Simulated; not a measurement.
# Single-point calculation of Re3B

The run: single-point calculation of Re3B (8 atoms in the cell). Method and program: DFT r2SCAN, scalar-relativistic, plane waves, PAW, no spin polarisation.

The structure derives from an entry of the Crystallography Open Database. Figures and captions count atoms from 1; the log counts them from 0 in places.

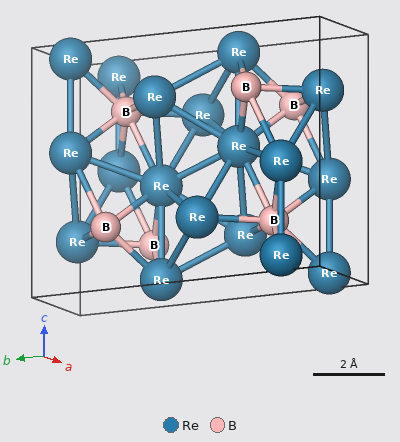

The input geometry (ball-and-stick view of the cell 2 times as large as that of the calculation, set on its symmetry axes, seen at an oblique angle).

### Input file
```yaml
crystal:
  lattice:
    - [-2.89, 0.0, 0.0]
    - [1.445, -4.6565, 0.0]
    - [0.0, 0.0, 7.258]
  atoms:
    - { symbol: Re, position: [0.5738, 0.1476, 0.25] }
    - { symbol: Re, position: [0.4262, 0.8524, 0.75] }
    - { symbol: Re, position: [0.8655, 0.731, 0.062] }
    - { symbol: Re, position: [0.1345, 0.269, 0.562] }
    - { symbol: Re, position: [0.1345, 0.269, 0.938] }
    - { symbol: Re, position: [0.8655, 0.731, 0.438] }
    - { symbol: B, position: [0.256, 0.512, 0.25] }
    - { symbol: B, position: [0.744, 0.488, 0.75] }
basis:
  ecutwfc: 500
  fft_grid_basis: typed
kpoints:
  mp_grid: { grid: [12, 12, 6] }
hamiltonian:
  xc: r2scan
  pseudopotentials: { kind: paw }
scf:
  occupations: { method: gaussian, width: 0.05 }
output:
  forces: true
  stress: true
  eigenvalues: true
  bader: true
  write_density: true
  volumetric_format: npy
```

Hardware: 2 threads of Arm Neoverse N1, 98 GiB of memory available, shared host.

Launch command:
```bash
dft run input.yaml --threads 2 --pin off --max-ram 4096MiB --backend cpu --events-out ev --progress --plain --runs-dir out
```

### Output
```
Engine: dft, aarch64-unknown-linux-gnu
Pseudopotentials: kind: paw
Pseudopotential: Re, paw, valence charge 15, recommended cutoff 500 eV (meta_gga), Re.paw
Pseudopotential: B, paw, valence charge 3, recommended cutoff 500 eV (meta_gga), B.paw
Functional definition: r2SCAN
  parameter k0 = 0.174
  parameter k1 = 0.065
  parameter a1 = 4.9479
  exchange = r2scan_x(k0 = k0, k1 = k1, a1 = a1)
  correlation = r2scan_c
Crystal: 8 atoms, lattice volume = 97.673 Å³
Basis set: ecut = 500 eV, 2471 PW (Γ), exchange–correlation on 96×144×216 points (64 copies of the dense FFT grid, shifted against one another)
Bands: 58, of which v1, the nominal top of the filled ones, is band 48 counted from 1 (47 counted from 0)
Symmetry: 8 space group operations
Space group: Cmcm (ITA 63), of the structure as read, at distance tolerance 4.6e-5 Å
k-points: 172 of 864
Non-local potential: Re, projectors of the file, l = 0: 3, l = 1: 2, l = 2: 2, l = 3: 1
Non-local potential: B, projectors of the file, l = 0: 2, l = 1: 2, l = 2: 1
PAW form: soft (Blöchl's): semilocal exchange-correlation on the pseudo side does not see the compensation charge
PAW frozen core: Re, regenerated for the run's functional (the file was generated under x = pbe(κ = 0.804, μ = 0.2195149727645171), c = pbe(β = 0.06672455060314922))
PAW frozen core: B, regenerated for the run's functional (the file was generated under x = pbe(κ = 0.804, μ = 0.2195149727645171), c = pbe(β = 0.06672455060314922))
PAW one-centre angular grid: Re, 590 points (default); XC on 160 Gauss nodes
PAW one-centre angular grid: B, 302 points (default); XC on 160 Gauss nodes
Initial density: superposition of atomic densities (neutral atoms: chi_scale 0, normalization atom), corrected by the library's trained network
Initial wavefunctions: pseudopotential atomic-orbital guess
Functional: x = r2scan, c = r2scan; τ floored in thin density (d = 2e-4 eV/Å³)
SCF iter   1: F=—  HF=-65599.608191 eV  |F-HF|=—  |Δ(HF+E_count)|=         —  Δρ=1.13e-2  dr2=1.26e-1  dr2_τ=7.51e-1  ethr=1.77e-3  ⟨swp⟩=6.0  Hψ=34742  notcnv=0  defer=5
preconditioner: auto → Kerker (q_TF=auto, 2.720 Å⁻¹)  [metal: Δε(μ)=0.007 eV  Ē_g=6.620 eV  σ=0.050 eV  W_gap=0.08  n_scr=30 (ndim 8)  ℏωp=26.0 eV  f_vac=0.000  D(μ)=5.24/eV (n_scr^D=58)]
SCF iter   2: F=—  HF=-65599.758178 eV  |F-HF|=—  |Δ(HF+E_count)|=   1.50e-1  Δρ=6.49e-3  dr2=3.34e-2  dr2_τ=2.15e-3  ethr=1.31e-4  ⟨swp⟩=2.0  Hψ=16755  notcnv=0  defer=617
SCF iter   3: F=—  HF=-65599.764475 eV  |F-HF|=—  |Δ(HF+E_count)|=   6.30e-3  Δρ=1.09e-3  dr2=9.43e-4  dr2_τ=1.48e-4  ethr=3.47e-5  ⟨swp⟩=2.0  Hψ=14489  notcnv=0  defer=617
SCF iter   4: F=—  HF=-65599.764786 eV  |F-HF|=—  |Δ(HF+E_count)|=   3.11e-4  Δρ=2.99e-4  dr2=1.31e-4  dr2_τ=3.58e-5  ethr=9.82e-7  ⟨swp⟩=2.0  Hψ=13508  notcnv=0  defer=617
SCF iter   5: F=—  HF=-65599.764794 eV  |F-HF|=—  |Δ(HF+E_count)|=   8.04e-6  Δρ=1.51e-4  dr2=4.92e-5  dr2_τ=1.23e-5  ethr=1.37e-7  ⟨swp⟩=2.0  Hψ=13181  notcnv=0  defer=617
SCF iter   6: F=—  HF=-65599.764790 eV  |F-HF|=—  |Δ(HF+E_count)|=   3.90e-6  Δρ=3.70e-5  dr2=2.18e-6  dr2_τ=8.90e-8  ethr=5.13e-8  ⟨swp⟩=2.1  Hψ=11701  notcnv=0  defer=617
SCF iter   7: F=—  HF=-65599.764791 eV  |F-HF|=—  |Δ(HF+E_count)|=   9.39e-8  Δρ=1.03e-5  dr2=1.37e-7  dr2_τ=9.60e-9  ethr=2.27e-9  ⟨swp⟩=2.0  Hψ=12832  notcnv=0  defer=617
SCF iter   8: F=-65599.764791 eV  HF=-65599.764791 eV  |F-HF|=1.64e-9  |Δ(HF+E_count)|=   2.36e-8  Δρ=2.31e-6  dr2=4.38e-9  dr2_τ=1.74e-10  ethr=1.04e-10  ⟨swp⟩=9.1  Hψ=36579  notcnv=0
SCF 1 converged in 8 iterations: F = -65599.764791 eV  dr2 = 4.38e-9
  greatest PAW one-centre occupation: 1.000 electrons in one spin orbital (limit 2), on the Re atom at site 5 (counted from 0), in its partial waves of l = 0
```

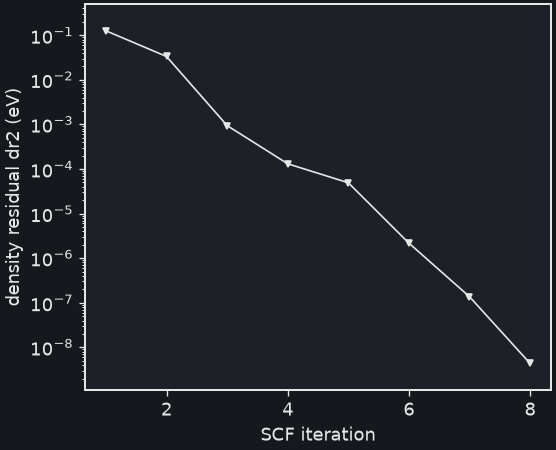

Convergence of the self-consistent field: density residual dr2 against the SCF iteration. The residual falls at every step.

```
SCF converged after 8 iterations
Free energy (F): -65599.764791 eV
Harris-Foulkes:  -65599.764791 eV  (|F-HF|=1.64e-9)
Internal energy: -65599.758338 eV  (E = F + TS)
E sigma→0 (E₀):  -65599.761564 eV
Entropy (-TS):   -0.006452 eV (-0.807 meV/atom)
Fermi energy:    23.770199 eV
--- Per-component energies (eV) ---
  E_band       = -494.905345
  E_kinetic    = 3357.270474
  E_local      = -4730.715476  (includes V_loc(G=0)·N_el)
  E_nonlocal   = 317.204472
  E_hartree    = 1720.175861
  E_xc         = -2388.863040
  E_vxc        = -2133.415051  (∫ρ·V_xc dr)
  E_paw        = -52295.057104  (= ΣΔE_a)
  E_vpaw       = -856.445674  (= ΣTr[D̂ρ^β])
  E_aug_tail   = -0.000210  (compensation charges beyond the density's cutoff)
  E_vtau       = 110.844455  (kinetic-family band-sum trace: ∫τ·v_τ [+ j·A + Jᵃ·Aᵃ] dr)
  E_ewald      = -11576.911208
  E_core_change = -2.862108  (= ΣΔE_core)
  E_smearing   = -0.006452  (= −TS)
  E_closure    = -0.000000  (closes the sum)
  Σ components = -65599.764791   (vs F -65599.764791, Δ=0.00e0)
--- Forces (eV/Å), atoms counted from 1 ---
  atom   1  Re     0.00000000    -0.25615471     0.00000000
  atom   2  Re     0.00000000     0.25615471     0.00000000
  atom   3  Re    -0.00000000    -0.20524695     0.31916836
  atom   4  Re    -0.00000000     0.20524695     0.31916836
  atom   5  Re    -0.00000000     0.20524695    -0.31916836
  atom   6  Re    -0.00000000    -0.20524695    -0.31916836
  atom   7  B      0.00000000     0.20360045     0.00000000
  atom   8  B      0.00000000    -0.20360045     0.00000000
  max |Σ_I F_I| component: 5.55e-17 eV/Å
--- Stress (GPa, compression-positive) ---
        3.873266       0.000000       0.000000
        0.000000       2.728201       0.000000
        0.000000       0.000000       2.471376
  P = ⅓ Tr σ = 3.0243 GPa (30.243 kbar)
--- Band table (eV; the first three rows and the last of 172) ---
  k-point 0: bands = ["-58.5692", "-58.4996", "-58.4865", "-58.4418", "-58.4323", "-58.4071", "-20.4231", "-20.2637", "-20.0888", "-20.0857", "-20.0480", "-19.9790", "-19.8687", "-19.7525", "-19.6454", "-19.6182", "-19.5855", "-19.5570", "-19.4577", "-19.4111", "-19.3756", "-19.3616", "-19.2842", "-19.2435", "10.7764", "12.9516", "15.2098", "15.5171", "17.0337", "17.7941", "17.9648", "18.0283", "18.2987", "19.2704", "19.5489", "19.7660", "20.0805", "20.6934", "20.7282", "20.7815", "21.1713", "21.3007", "21.3782", "21.6244", "21.9599", "22.1366", "22.8797", "23.0003", "23.7834", "23.8419", "23.9098", "23.9745", "25.1952", "25.3058", "25.5130", "25.8041", "26.4002", "26.5941"]
  k-point 1: bands = ["-58.5662", "-58.5114", "-58.4770", "-58.4437", "-58.4299", "-58.4081", "-20.4113", "-20.2834", "-20.1908", "-20.1078", "-19.9633", "-19.9564", "-19.7842", "-19.7462", "-19.6516", "-19.6340", "-19.5896", "-19.5606", "-19.4472", "-19.4361", "-19.3785", "-19.3583", "-19.2846", "-19.2658", "10.8842", "12.7316", "15.2849", "15.7060", "17.0155", "17.2380", "17.9737", "18.1555", "18.5171", "19.2739", "19.5656", "19.8505", "20.1628", "20.4486", "20.6002", "20.7123", "21.4234", "21.4510", "21.4651", "21.4777", "22.0452", "22.2345", "22.6991", "22.8279", "23.7497", "23.9888", "24.0191", "24.0412", "25.3252", "25.3931", "25.6071", "25.9334", "26.3449", "26.4254"]
  k-point 2: bands = ["-58.5578", "-58.5286", "-58.4659", "-58.4490", "-58.4238", "-58.4114", "-20.3785", "-20.3162", "-20.2569", "-20.2007", "-19.8901", "-19.8501", "-19.7282", "-19.6726", "-19.6619", "-19.6557", "-19.5900", "-19.5700", "-19.4951", "-19.4252", "-19.3877", "-19.3810", "-19.3016", "-19.2889", "11.1950", "12.2276", "15.5530", "16.1069", "16.5818", "16.8844", "17.9725", "17.9803", "18.8928", "19.2038", "19.6340", "20.0638", "20.1282", "20.2713", "20.4865", "20.7137", "21.4068", "21.5288", "21.5873", "21.6394", "22.2334", "22.2933", "22.3122", "22.7086", "23.7855", "24.1196", "24.1600", "24.2593", "25.6087", "25.6176", "25.8103", "26.0613", "26.0659", "26.2041"]
  k-point 171: bands = ["-58.4768", "-58.4768", "-58.4558", "-58.4558", "-58.4154", "-58.4154", "-20.3284", "-20.3284", "-20.2514", "-20.2514", "-20.0665", "-20.0665", "-20.0318", "-20.0318", "-19.7412", "-19.7412", "-19.7156", "-19.7156", "-19.5226", "-19.5226", "-19.4680", "-19.4680", "-19.4494", "-19.4494", "14.1069", "14.1069", "15.6312", "15.6312", "16.7692", "16.7692", "17.4938", "17.4938", "18.6181", "18.6181", "19.1811", "19.1811", "19.4343", "19.4343", "20.3904", "20.3904", "21.1834", "21.1834", "21.8119", "21.8119", "22.1503", "22.1503", "24.0897", "24.0897", "25.9695", "25.9695", "26.0378", "26.0378", "26.8134", "26.8134", "27.1144", "27.1144", "27.5187", "27.5187"]
--- Bader charges: 8 sites ---
  site symbol  charge [e]  shift [e]
     0     Re      0.2004     0.0007
     1     Re      0.2005     0.0007
     2     Re      0.1925     0.0005
     3     Re      0.1926     0.0005
     4     Re      0.1926     0.0005
     5     Re      0.1926     0.0005
     6      B     -0.5856     0.0016
     7      B     -0.5856     0.0016
  estimated error of the sums over rays = 9.2e-4 e
```

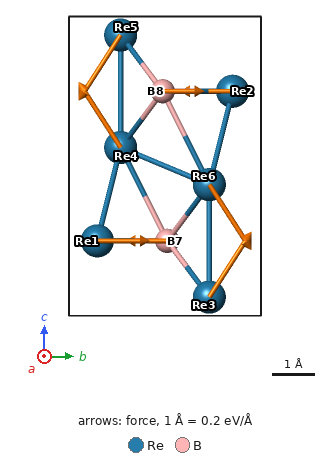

Forces on the atoms as orange arrows (ball-and-stick view of the cell of the calculation, along the a axis; atoms are numbered from 1 in the order of the input). The largest act on Re3, Re4, Re5, Re6 (0.38 eV/Å); Re1, Re2 (0.26 eV/Å); B7, B8 (0.20 eV/Å). The geometry is not a stationary point of this energy.

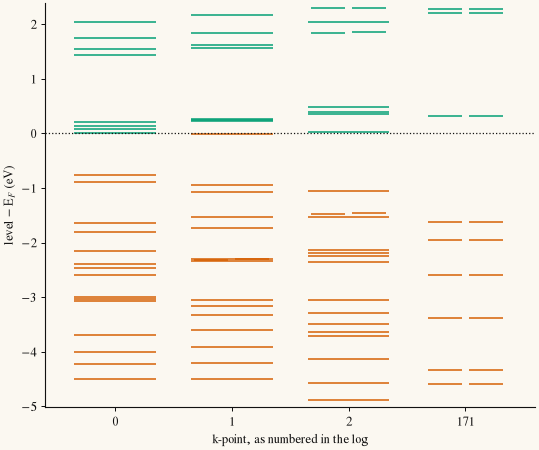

Kohn–Sham levels near the Fermi level (dotted) at the few k-points that the log prints; levels within 0.02 eV of each other stand side by side. The system is metallic on the full mesh.

### Key numbers

```tsv
quantity	value
outcome	converged
space group (tolerance 0.01 Å)	Cmcm (63)
electrons treated	96
free energy	−65599.7648 eV
Fermi energy	23.770 eV
gap on the k-point mesh	none (metallic)
pressure	3.02 GPa
largest force (length of the vector)	0.379 eV/Å
wall time	3.1 min (CPU time 6.1 min)
peak memory	1.1 GiB
```

### Notes

Spin–orbit coupling is left out, which matters for Re.
